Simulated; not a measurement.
# Monolayer ScCl: surface electronic structure

Wanted: the bands by layer, the work function or ionisation potential, and valence spectra of monolayer ScCl.

Program: an electronic-structure code. Level of theory: DFT, PBEsol, plane-wave PAW, default files, scalar-relativistic. Results are calculated unless marked as measured.

## 1. The structure

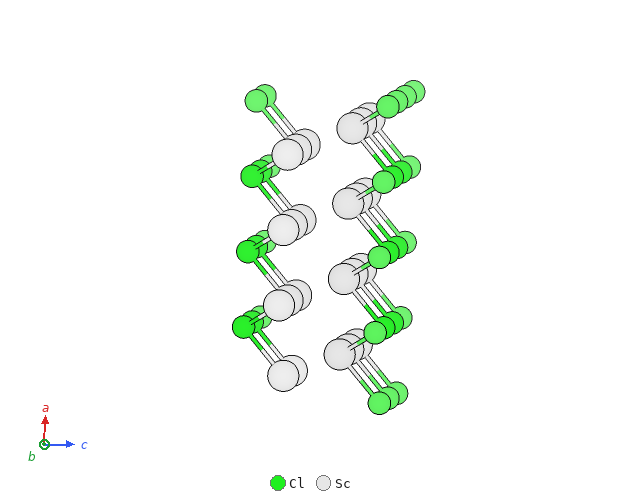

Start, viewed from the side, with the c axis across the page; chlorine green, scandium white. 3×2×1 cells are drawn. Some periodic images of atoms are drawn too.

The cell holds 4 atoms: 2 Cl and 2 Sc. Its edges and angles: a = 3.473 Å, b = 3.473 Å, c = 20.801 Å, α = 90.0°, β = 90.0°, γ = 120.0°. It derives from ScCl. How the cell was made: sheets cut from a layered crystal; 1 sheet. Regions: L1, 1 atom (1 Cl); L2, 1 atom (1 Sc); L3, 1 atom (1 Sc); rest, 1 atom (1 Cl). Vacuum lies along c.

## 2. Relaxing the atoms

The cut or typed positions aren't at rest, and spectra shift with geometry, so the relaxation comes first. A dispersion term is on.

File input.yaml:

```yaml
crystal:
  lattice:
    - [3.473, 0.0, 0.0]
    - [-1.7365, 3.007706227, 0.0]
    - [0.0, 0.0, 20.801412]
  atoms:
    - { symbol: Cl, position: [0.333333333, 0.666666667, 0.639447553] }
    - { symbol: Sc, position: [0.0, 0.0, 0.560393032] }
    - { symbol: Sc, position: [0.666666667, 0.333333333, 0.439606968] }
    - { symbol: Cl, position: [0.333333333, 0.666666667, 0.360552447] }
kpoints:
  mp_grid: { grid: [6, 6, 1] }
scf:
  occupations: { method: fermi_dirac, width: 0.02 }
  n_extra_bands: 8
hamiltonian:
  xc: pbesol
  pseudopotentials: { kind: paw }
  dispersion: d3bj
output:
  forces: true
  write_potential: true
  volumetric_format: []
relax:
  f_tol: 0.03
  max_steps: 45
  cell: { fix: [c, alpha, beta] }
```

Run with:

```
$ dft run input.yaml --threads 2 --pin off --max-ram 4096MiB --backend cpu --events-out ev --progress --plain --runs-dir out
```

Numbers of over 12 decimals in the logs are rounded to 6 here.

The program printed:

```text
scf.n_extra_bands = 8 over 18 filled bands (N_el = 36.0): the run solves 26 bands
Engine: dft, aarch64-unknown-linux-gnu
Pseudopotentials: kind: paw
Pseudopotential: Cl, paw, valence charge 7, recommended cutoff 420 eV (normal), Cl.paw
Pseudopotential: Sc, paw, valence charge 11, recommended cutoff 420 eV (normal), Sc.paw
Functional definition: PBEsol
  exchange = pbesol_x
  correlation = pbesol_c
Crystal: 4 atoms, lattice volume = 217.287 Å³
Basis set: ecut = 420 eV, 4251 PW (Γ), exchange–correlation on 48×48×288 points (8 copies of the dense FFT grid, shifted against one another)
Bands: 26, of which v1, the nominal top of the filled ones, is band 18 counted from 1 (17 counted from 0)
Symmetry: 12 space group operations
Space group: P-3m1 (ITA 164), of the structure as read, at distance tolerance 6.0e-5 Å
k-points: 7 of 36
Non-local potential: Cl, projectors of the file, l = 0: 2, l = 1: 2, l = 2: 2
Non-local potential: Sc, projectors of the file, l = 0: 3, l = 1: 2, l = 2: 3, l = 3: 1
PAW form: soft (Blöchl's): semilocal exchange-correlation on the pseudo side does not see the compensation charge
PAW frozen core: Cl, regenerated for the run's functional, and the local potential with it (the file was generated under x = pbe(κ = 0.804, μ = 0.219515), c = pbe(β = 0.066725))
PAW frozen core: Sc, regenerated for the run's functional, and the local potential with it (the file was generated under x = pbe(κ = 0.804, μ = 0.219515), c = pbe(β = 0.066725))
PAW one-centre angular grid: Cl, 110 points (default); XC on 64 Gauss nodes
PAW one-centre angular grid: Sc, 590 points (default); XC on 64 Gauss nodes
Initial density: superposition of atomic densities (neutral atoms: chi_scale 0, normalization atom), corrected by the library's trained network
Initial wavefunctions: pseudopotential atomic-orbital guess
Functional: x = pbesol(κ = 0.804, μ = 0.123457), c = pbesol(β = 0.046)
SCF iter   1: F=—  HF=-6350.867897 eV  |F-HF|=—  |Δ(HF+E_count)|=         —  Δρ=2.85e-3  dr2=2.03e-2  ethr=1.77e-3  ⟨swp⟩=6.9  Hψ=880  notcnv=0
preconditioner: auto → LDOS  [metal: Δε(μ)=0.004 eV  Ē_g=8.528 eV  σ=0.020 eV  W_gap=0.05  n_scr=12 (ndim 8)  ℏωp=11.3 eV  f_vac=0.569  D(μ)=17.49/eV (n_scr^D=204)  β→1.0]
SCF iter   2: F=—  HF=-6350.864845 eV  |F-HF|=—  |Δ(HF+E_count)|=   3.05e-3  Δρ=1.36e-3  dr2=2.71e-3  ethr=5.65e-5  ⟨swp⟩=3.3  Hψ=409  notcnv=0  defer=13
SCF iter   3: F=—  HF=-6350.865091 eV  |F-HF|=—  |Δ(HF+E_count)|=   2.47e-4  Δρ=4.34e-4  dr2=4.50e-4  ethr=7.53e-6  ⟨swp⟩=2.0  Hψ=324  notcnv=0  defer=13
SCF iter   4: F=—  HF=-6350.865131 eV  |F-HF|=—  |Δ(HF+E_count)|=   3.94e-5  Δρ=2.06e-4  dr2=6.55e-5  ethr=1.25e-6  ⟨swp⟩=2.0  Hψ=270  notcnv=0  defer=13
SCF iter   5: F=—  HF=-6350.865311 eV  |F-HF|=—  |Δ(HF+E_count)|=   1.80e-4  Δρ=9.90e-5  dr2=1.56e-5  ethr=1.82e-7  ⟨swp⟩=2.0  Hψ=268  notcnv=0  defer=13
SCF iter   6: F=—  HF=-6350.865338 eV  |F-HF|=—  |Δ(HF+E_count)|=   2.69e-5  Δρ=3.36e-5  dr2=1.33e-6  ethr=4.34e-8  ⟨swp⟩=2.1  Hψ=224  notcnv=0  defer=13
SCF iter   7: F=—  HF=-6350.865342 eV  |F-HF|=—  |Δ(HF+E_count)|=   4.60e-6  Δρ=1.57e-5  dr2=4.84e-7  ethr=3.70e-9  ⟨swp⟩=2.0  Hψ=234  notcnv=0  defer=13
SCF iter   8: F=-6350.865344 eV  HF=-6350.865343 eV  |F-HF|=9.77e-7  |Δ(HF+E_count)|=   7.16e-7  Δρ=8.49e-6  dr2=8.28e-8  ethr=2.78e-10  ⟨swp⟩=8.0  Hψ=1186  notcnv=0
SCF 1 converged in 8 iterations: F = -6350.865344 eV  dr2 = 8.28e-8
  greatest PAW one-centre occupation: 0.998 electrons in one spin orbital (limit 2), on the Sc atom at site 2 (counted from 0), in its partial waves of l = 0
relax step   1: F+E_penalty+E_count = -6350.86534402 eV  Δ(F+E_penalty+E_count) = +0.000e0 eV  max|allowed force component| = 4.638e-1 eV/Å  Δτ_max = 0.0000 Å  P = -1.295 GPa  Ω = 217.287 Å³  fix = [c, alpha, beta]  reactions: c -1.274 GPa  (8 SCF iters, dr2 threshold 1.00e-7 eV, accepted)
Crystal: 4 atoms, lattice volume = 209.027 Å³
Basis set: ecut = 420 eV, 4089 PW (Γ), exchange–correlation on 48×48×288 points (8 copies of the dense FFT grid, shifted against one another)
Initial density: handed on by an earlier stage of this run
Initial wavefunctions: those handed on with the density
iter 1 solved again at ethr=8.06e-4 eV; its pass at ethr=3.10e-3 eV (dr2=2.90e-1 eV) is discarded
SCF iter   1: F=—  HF=-6350.797381 eV  |F-HF|=—  |Δ(HF+E_count)|=         —  Δρ=6.93e-3  dr2=2.93e-1  ethr=8.06e-4  ⟨swp⟩=1.4  Hψ=1083  notcnv=0
preconditioner: auto → LDOS  [metal: Δε(μ)=0.025 eV  Ē_g=8.652 eV  σ=0.020 eV  W_gap=0.31  n_scr=12 (ndim 8)  ℏωp=11.5 eV  f_vac=0.587  D(μ)=12.82/eV (n_scr^D=124)  β→1.0]
SCF iter   2: F=—  HF=-6350.761122 eV  |F-HF|=—  |Δ(HF+E_count)|=   3.63e-2  Δρ=3.89e-3  dr2=6.08e-2  ethr=8.06e-4  ⟨swp⟩=2.0  Hψ=294  notcnv=0
SCF iter   3: F=—  HF=-6350.750985 eV  |F-HF|=—  |Δ(HF+E_count)|=   1.01e-2  Δρ=2.19e-3  dr2=3.50e-2  ethr=1.69e-4  ⟨swp⟩=2.0  Hψ=329  notcnv=0  defer=9
SCF iter   4: F=—  HF=-6350.746924 eV  |F-HF|=—  |Δ(HF+E_count)|=   4.06e-3  Δρ=1.23e-3  dr2=1.30e-2  ethr=9.73e-5  ⟨swp⟩=2.0  Hψ=221  notcnv=0  defer=9
SCF iter   5: F=—  HF=-6350.745078 eV  |F-HF|=—  |Δ(HF+E_count)|=   1.85e-3  Δρ=3.42e-4  dr2=9.02e-4  ethr=3.60e-5  ⟨swp⟩=2.0  Hψ=264  notcnv=0  defer=11
SCF iter   6: F=—  HF=-6350.744978 eV  |F-HF|=—  |Δ(HF+E_count)|=   1.00e-4  Δρ=1.37e-4  dr2=2.75e-5  ethr=2.51e-6  ⟨swp⟩=2.0  Hψ=230  notcnv=0  defer=11
SCF iter   7: F=—  HF=-6350.745128 eV  |F-HF|=—  |Δ(HF+E_count)|=   1.50e-4  Δρ=6.43e-5  dr2=5.42e-6  ethr=7.65e-8  ⟨swp⟩=2.1  Hψ=265  notcnv=0  defer=11
SCF iter   8: F=—  HF=-6350.745142 eV  |F-HF|=—  |Δ(HF+E_count)|=   1.35e-5  Δρ=3.12e-5  dr2=7.93e-7  ethr=1.51e-8  ⟨swp⟩=2.1  Hψ=264  notcnv=0  defer=11
SCF iter   9: F=-6350.745150 eV  HF=-6350.745149 eV  |F-HF|=1.56e-6  |Δ(HF+E_count)|=   7.30e-6  Δρ=1.02e-5  dr2=9.95e-8  ethr=1.11e-9  ⟨swp⟩=10.0  Hψ=1185  notcnv=0
SCF 2 converged in 9 iterations: F = -6350.745150 eV  dr2 = 9.95e-8
relax step   2: F+E_penalty+E_count = -6350.74515040 eV  Δ(F+E_penalty+E_count) = +1.202e-1 eV  max|allowed force component| = 1.316e0 eV/Å  Δτ_max = 0.1781 Å  P = +1.130 GPa  Ω = 209.027 Å³  energy of the carried Pulay correction = +1.514e-4 eV  fix = [c, alpha, beta]  (9 SCF iters, dr2 threshold 4.00e-7 eV, rejected (line search))
Crystal: 4 atoms, lattice volume = 209.810 Å³
iter 1 solved again at ethr=2.91e-4 eV; its pass at ethr=3.10e-3 eV (dr2=1.05e-1 eV) is discarded
SCF iter   1: F=—  HF=-6350.935439 eV  |F-HF|=—  |Δ(HF+E_count)|=         —  Δρ=4.91e-3  dr2=9.94e-2  ethr=2.91e-4  ⟨swp⟩=2.1  Hψ=978  notcnv=0
preconditioner: auto → LDOS  [metal: Δε(μ)=0.035 eV  Ē_g=9.058 eV  σ=0.020 eV  W_gap=0.41  n_scr=12 (ndim 8)  ℏωp=11.5 eV  f_vac=0.571  D(μ)=15.83/eV (n_scr^D=168)  β→1.0]
SCF iter   2: F=—  HF=-6350.922382 eV  |F-HF|=—  |Δ(HF+E_count)|=   1.31e-2  Δρ=1.98e-3  dr2=2.96e-2  ethr=2.76e-4  ⟨swp⟩=2.3  Hψ=285  notcnv=0
SCF iter   3: F=—  HF=-6350.920552 eV  |F-HF|=—  |Δ(HF+E_count)|=   1.83e-3  Δρ=1.77e-3  dr2=1.45e-2  ethr=8.22e-5  ⟨swp⟩=2.7  Hψ=335  notcnv=0
SCF iter   4: F=—  HF=-6350.918867 eV  |F-HF|=—  |Δ(HF+E_count)|=   1.69e-3  Δρ=7.46e-4  dr2=3.39e-3  ethr=4.03e-5  ⟨swp⟩=2.9  Hψ=338  notcnv=0  defer=3
SCF iter   5: F=—  HF=-6350.918456 eV  |F-HF|=—  |Δ(HF+E_count)|=   4.11e-4  Δρ=2.99e-4  dr2=1.96e-4  ethr=9.42e-6  ⟨swp⟩=2.0  Hψ=302  notcnv=0  defer=11
SCF iter   6: F=—  HF=-6350.918460 eV  |F-HF|=—  |Δ(HF+E_count)|=   4.36e-6  Δρ=1.46e-4  dr2=3.11e-5  ethr=5.43e-7  ⟨swp⟩=2.6  Hψ=304  notcnv=0  defer=11
SCF iter   7: F=—  HF=-6350.918506 eV  |F-HF|=—  |Δ(HF+E_count)|=   4.58e-5  Δρ=8.16e-5  dr2=1.08e-5  ethr=8.63e-8  ⟨swp⟩=2.0  Hψ=220  notcnv=0  defer=11
SCF iter   8: F=—  HF=-6350.918513 eV  |F-HF|=—  |Δ(HF+E_count)|=   7.33e-6  Δρ=4.14e-5  dr2=1.92e-6  ethr=3.01e-8  ⟨swp⟩=2.0  Hψ=222  notcnv=0  defer=11
SCF iter   9: F=—  HF=-6350.918616 eV  |F-HF|=—  |Δ(HF+E_count)|=   1.03e-4  Δρ=1.74e-5  dr2=3.60e-7  ethr=5.33e-9  ⟨swp⟩=2.1  Hψ=225  notcnv=0  defer=11
SCF iter  10: F=—  HF=-6350.918618 eV  |F-HF|=—  |Δ(HF+E_count)|=   1.88e-6  Δρ=6.27e-6  dr2=4.32e-8  ethr=9.99e-10  ⟨swp⟩=2.1  Hψ=214  notcnv=0  defer=11
SCF iter  11: F=—  HF=-6350.918618 eV  |F-HF|=—  |Δ(HF+E_count)|=   4.27e-7  Δρ=1.97e-6  dr2=3.25e-9  ethr=1.20e-10  ⟨swp⟩=2.6  Hψ=238  notcnv=0  defer=11
SCF iter  12: F=—  HF=-6350.918618 eV  |F-HF|=—  |Δ(HF+E_count)|=   6.86e-8  Δρ=6.63e-7  dr2=2.93e-10  ethr=9.02e-12  ⟨swp⟩=2.7  Hψ=278  notcnv=0  defer=11
SCF iter  13: F=—  HF=-6350.918618 eV  |F-HF|=—  |Δ(HF+E_count)|=   1.70e-8  Δρ=2.74e-7  dr2=7.94e-11  ethr=1.00e-12  ⟨swp⟩=2.1  Hψ=273  notcnv=0  defer=11
SCF iter  14: F=-6350.918618 eV  HF=-6350.918618 eV  |F-HF|=1.68e-9  |Δ(HF+E_count)|=   5.54e-9  Δρ=9.86e-8  dr2=9.28e-12  ethr=1.00e-12  ⟨swp⟩=7.0  Hψ=815  notcnv=0
SCF 3 converged in 14 iterations: F = -6350.918618 eV  dr2 = 9.28e-12
relax step   3: F+E_penalty+E_count = -6350.91861809 eV  Δ(F+E_penalty+E_count) = -5.327e-2 eV  max|allowed force component| = 1.020e-1 eV/Å  Δτ_max = 0.0393 Å  P = -0.128 GPa  Ω = 209.810 Å³  energy of the carried Pulay correction = +1.368e-4 eV  fix = [c, alpha, beta]  reactions: c -0.122 GPa  (14 SCF iters, accepted)
[...]
relax step   4: F+E_penalty+E_count = -6350.91955162 eV  Δ(F+E_penalty+E_count) = -9.335e-4 eV  max|allowed force component| = 7.051e-3 eV/Å  Δτ_max = 0.0053 Å  P = +0.019 GPa  Ω = 209.229 Å³  energy of the carried Pulay correction = +1.477e-4 eV  fix = [c, alpha, beta]  reactions: c +0.011 GPa  (6 SCF iters, dr2 threshold 4.00e-7 eV, accepted)
Initial wavefunctions: pseudopotential atomic-orbital guess (no wavefunctions were taken with the density)
iter 1 solved again at ethr=2.45e-7 eV; its pass at ethr=3.10e-3 eV (dr2=8.82e-5 eV) is discarded
SCF iter   1: F=—  HF=-6350.919396 eV  |F-HF|=—  |Δ(HF+E_count)|=         —  Δρ=2.38e-5  dr2=3.73e-7  ethr=2.45e-7  ⟨swp⟩=4.4  Hψ=1461  notcnv=0
preconditioner: auto → LDOS  [metal: Δε(μ)=0.019 eV  Ē_g=8.907 eV  σ=0.020 eV  W_gap=0.24  n_scr=12 (ndim 8)  ℏωp=11.5 eV  f_vac=0.573  D(μ)=15.17/eV (n_scr^D=136)  β→1.0]
SCF iter   2: F=—  HF=-6350.919397 eV  |F-HF|=—  |Δ(HF+E_count)|=   1.27e-6  Δρ=9.43e-6  dr2=9.89e-8  ethr=1.04e-9  ⟨swp⟩=2.1  Hψ=308  notcnv=0
SCF iter   3: F=—  HF=-6350.919398 eV  |F-HF|=—  |Δ(HF+E_count)|=   5.80e-7  Δρ=6.21e-6  dr2=5.90e-8  ethr=2.75e-10  ⟨swp⟩=2.0  Hψ=295  notcnv=0
SCF iter   4: F=—  HF=-6350.919398 eV  |F-HF|=—  |Δ(HF+E_count)|=   2.84e-7  Δρ=3.02e-6  dr2=1.57e-8  ethr=1.64e-10  ⟨swp⟩=2.0  Hψ=291  notcnv=0
SCF iter   5: F=—  HF=-6350.919398 eV  |F-HF|=—  |Δ(HF+E_count)|=   1.08e-7  Δρ=9.28e-7  dr2=1.92e-9  ethr=4.35e-11  ⟨swp⟩=2.3  Hψ=258  notcnv=0
SCF iter   6: F=—  HF=-6350.919398 eV  |F-HF|=—  |Δ(HF+E_count)|=   2.32e-8  Δρ=4.82e-7  dr2=6.57e-10  ethr=5.34e-12  ⟨swp⟩=2.0  Hψ=247  notcnv=0
SCF iter   7: F=—  HF=-6350.919398 eV  |F-HF|=—  |Δ(HF+E_count)|=   1.11e-8  Δρ=2.39e-7  dr2=8.35e-11  ethr=1.82e-12  ⟨swp⟩=2.0  Hψ=233  notcnv=0
SCF iter   8: F=-6350.919398 eV  HF=-6350.919398 eV  |F-HF|=2.00e-9  |Δ(HF+E_count)|=   2.50e-9  Δρ=9.27e-8  dr2=6.83e-12  ethr=1.00e-12  ⟨swp⟩=7.3  Hψ=848  notcnv=0
SCF 5 converged in 8 iterations: F = -6350.919398 eV  dr2 = 6.83e-12
relax step   5: F+E_penalty+E_count = -6350.91939799 eV  Δ(F+E_penalty+E_count) = +1.536e-4 eV  max|allowed force component| = 6.994e-3 eV/Å  Δτ_max = 0.0000 Å  P = +0.019 GPa  Ω = 209.229 Å³  fix = [c, alpha, beta]  reactions: c +0.012 GPa  stress off target by 2.31e-2 GPa on what of the cell is left free  SCF on the basis re-selected at this cell (its energy is not comparable with the rows above)  (8 SCF iters)
basis re-selected at this cell: Δ(F+E_penalty+E_count) = +1.536e-4 eV, ΔP = +0.000 GPa vs the last step (what re-selecting the basis moved, of the pressure what is left beyond the Pulay correction that the steps carried, after the strain that the cell walked since its last selection, with what the two solves' SCF thresholds leave and, on support functions, any second-order correction that the steps lacked; it is no m [...]
SCF converged after 8 iterations
Free energy (F): -6350.919398 eV
Harris-Foulkes:  -6350.919398 eV  (|F-HF|=2.00e-9)
Internal energy: -6350.900582 eV  (E = F + TS)
E sigma→0 (E₀):  -6350.909990 eV
Entropy (-TS):   -0.018816 eV (-4.704 meV/atom)
Fermi energy:    0.758588 eV
--- Per-component energies (eV) ---
  E_band       = -635.469704
  E_kinetic    = 846.726795
  E_local      = -19272.473328  (includes V_loc(G=0)·N_el)
  E_nonlocal   = 224.908910
  E_hartree    = 9146.447670
  E_xc         = -419.947179
  E_vxc        = -501.614849  (∫ρ·V_xc dr)
  E_paw        = -3147.376635  (= ΣΔE_a)
  E_vpaw       = -225.912725  (= ΣTr[D̂ρ^β])
  E_aug_tail   = 0.000208  (compensation charges beyond the density's cutoff)
  E_ewald      = 6271.256706
  E_disp       = -0.858643  (pairwise vdW)
  E_core_change = 0.414914  (= ΣΔE_core)
  E_smearing   = -0.018816  (= −TS)
  E_closure    = -0.000000  (closes the sum)
  Σ components = -6350.919398   (vs F -6350.919398, Δ=0.00e0)
--- Forces (eV/Å), atoms counted from 1 ---
  atom   1  Cl     0.00000000    -0.00000000     0.00137198
  atom   2  Sc    -0.00000000     0.00000000     0.00699413
  atom   3  Sc     0.00000000    -0.00000000    -0.00699413
  atom   4  Cl     0.00000000     0.00000000    -0.00137198
  max |Σ_I F_I| component: 2.31e-18 eV/Å
--- Stress (GPa, compression-positive) ---
        0.023059       0.000000      -0.000000
        0.000000       0.023059      -0.000000
       -0.000000      -0.000000       0.011871
  P = ⅓ Tr σ = 0.0193 GPa (0.193 kbar)
--- Band table (eV; the first three rows and the last of 7) ---
  k-point 0: bands = [... 14 lower, -3.0022, -3.0022, -1.1678, 0.8287, 2.2837, 2.2837, 2.3704, 2.8299, ... 4 higher]
  k-point 1: bands = [... 14 lower, -3.1773, -3.1467, -0.8958, 0.8201, 1.7406, 2.3982, 2.4031, 2.8286, ... 4 higher]
  k-point 2: bands = [... 14 lower, -3.4494, -3.4263, -0.4146, 0.6728, 1.0263, 1.9867, 2.7773, 3.5550, ... 4 higher]
  k-point 6: bands = [... 14 lower, -4.1450, -4.1054, 0.3854, 0.7207, 0.7207, 3.0441, 3.0441, 3.2800, ... 4 higher]
--- Relaxed structure (4 steps of the walk, 3 accepted, 1 SCFs on fresh bases) ---
  F+E_penalty+E_count = -6350.91939799 eV   max|allowed force component| = 6.994e-3 eV/Å   (the final SCF, on the basis selected at the relaxed cell)
  cell:  # Å, volume = 209.2286 Å³
    - [3.407994, 0.0, 0]
    - [-1.703997, 2.951409, 0]
    - [0, 0, 20.801412]
  atoms:
    - { symbol: Cl, position: [0.333333, 0.666667, 0.637303] }
    - { symbol: Sc, position: [4.524973235019596e-18, 1.3877787807814457e-17, 0.560262] }
    - { symbol: Sc, position: [0.666667, 0.333333, 0.439738] }
    - { symbol: Cl, position: [0.333333, 0.666667, 0.362697] }
```

Wall time 6.9 s (2 threads of Arm Neoverse V2, shared host); peak memory 0.45 GiB; 13 s of CPU time.

Step by step:

```tsv
step	energy less that of the first step (eV)	largest force component (eV/Å)	pressure (GPa)	volume (Å³)
1	0.0000	0.4638	-1.30	217.29
2	0.1202	1.3160	1.13	209.03
3	-0.0533	0.1020	-0.13	209.81
4	-0.0542	0.0071	0.02	209.23
5*	-0.0541	0.0070	0.02	209.23
```

Relaxation steps marked * repeat the geometry before them on a plane-wave basis chosen anew for their cell, so energy and pressure can jump there. Relaxation step 2 was tried and not accepted.

The run keeps the 12 symmetry operations that it works with, so distortions that break them were not tested.

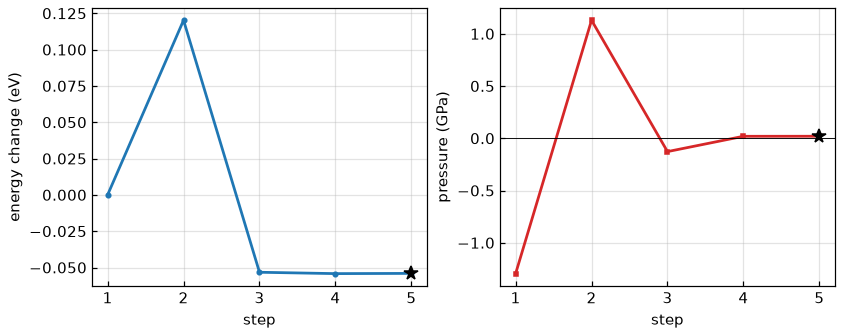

Energy and pressure along the relaxation. Stars mark steps on a basis chosen anew.

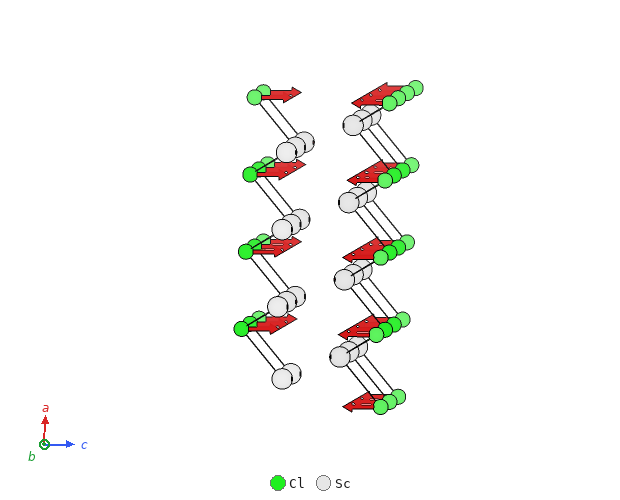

Displacements in the relaxation, exaggerated, measured against the changing cell; the longest in the cell stands for 0.04 Å. 3×2×1 cells are drawn. Some periodic images of atoms are drawn too.

```tsv
cell as run	before	after	change
a (Å)	3.473	3.408	-1.9 %
b (Å)	3.473	3.408	-1.9 %
```

The atoms that moved most (Å, along periodic axes as changes of fractional coordinates times the final cell, across vacuum about the mean position):

```tsv
atom	dx	dy	dz	length
Cl4	0.000	0.000	0.045	0.045
Cl1	0.000	0.000	-0.045	0.045
```

Final coordinates:

```cif
data_structure
_symmetry_space_group_name_H-M 'P 1'
_symmetry_Int_Tables_number 1
_cell_length_a 3.4080
_cell_length_b 3.4080
_cell_length_c 20.8014
_cell_angle_alpha 90.000
_cell_angle_beta 90.000
_cell_angle_gamma 120.000
_cell_volume 209.23
loop_
_atom_site_label
_atom_site_type_symbol
_atom_site_fract_x
_atom_site_fract_y
_atom_site_fract_z
_atom_site_occupancy
Cl1 Cl 0.33333 0.66667 0.63730 1
Sc2 Sc 0.00000 0.00000 0.56026 1
Sc3 Sc 0.66667 0.33333 0.43974 1
Cl4 Cl 0.33333 0.66667 0.36270 1
```

Numbers from this step:

| Quantity | Value |
| --- | --- |
| free energy | -6350.9194 eV |
| energy at zero smearing | -6350.9100 eV |
| smearing term TS | 0.01882 eV |
| Fermi energy | 0.7586 eV |
| symmetry operations | 12 |
| pressure | 0.01933 GPa |
| work function, upper face | 4.516 eV |
| work function, lower face | 4.516 eV |

The relaxation ends with a largest force component of 0.0070 eV/Å.

(Part 1 of 3 ends here.)

[Logs are printed without paths, hosts, clocks, repeated set-up lines and the standing remarks that a program may print on its own settings, such as how far it seeks lower states.]

[Hosts, paths, dates, database ids (printed as entryN), source tags and the programs' standing remarks are cut or masked in the printed files.]

[Maps of the electrostatic potential energy from the program leave out the sawtooth potential of an applied field or a dipole correction, so their vacuum need not be flat; work functions include it.]
